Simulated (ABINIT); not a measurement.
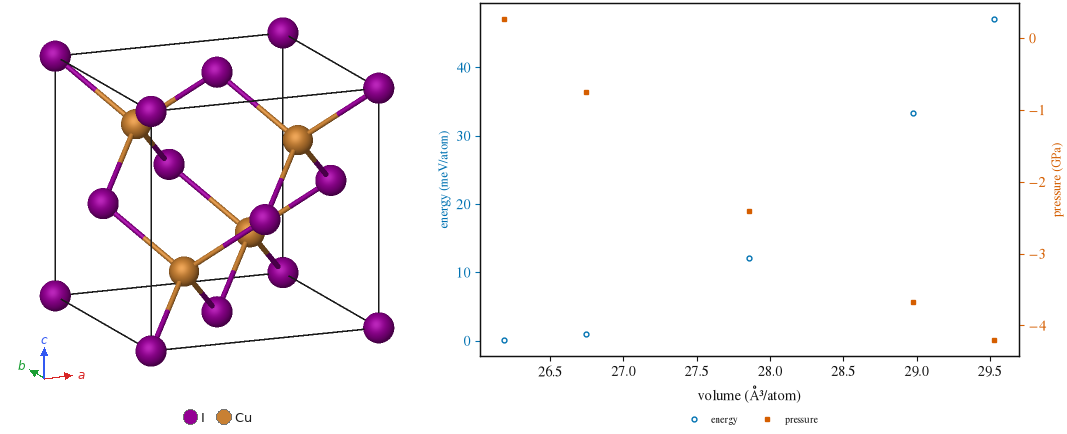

The picture above shows the energy and pressure against volume for CuI, space group F-43m (No. 216). The conventional cell is drawn beside the plot.

Cell as given: a = 4.287 Å, b = 4.287 Å, c = 4.287 Å, α = 60.00°, β = 60.00°, γ = 60.00°; 2 atoms.

Computed with ABINIT 10.8.3: plane-wave DFT, no spin polarisation; energies at scaled volumes of the given cell, shape and fractions fixed, counted from the fit's minimum, third-order Birch-Murnaghan fit. Level: PBEsol.

k mesh 8×8×8; occupations Fermi–Dirac; smearing width 0.05 eV; potentials PseudoDojo NC SR PBEsol v0.4.1 standard; wave cutoff 1252 eV.

The points at volume 27.30 Å³/atom and 28.42 Å³/atom are left out of the plot. What values does the calculation give there?

| volume (Å³/atom) | energy (meV/atom) | pressure (GPa) |
| --- | --- | --- |
| 27.30 | 5.08 | −1.63 |
| 28.42 | 21.61 | −3.09 |

Keep in mind: pressures at fixed basis lie under the slope of the energies.

Timing: the PBEsol equation of state behind this (2 atoms in its input) needed 10 min (wall time) on 4 MPI ranks of Intel Xeon Platinum 8375C (Ice Lake). Launch command: `mpirun --bind-to none -np 4 abinit run.abi > log 2>&1`. The host was shared with other jobs.
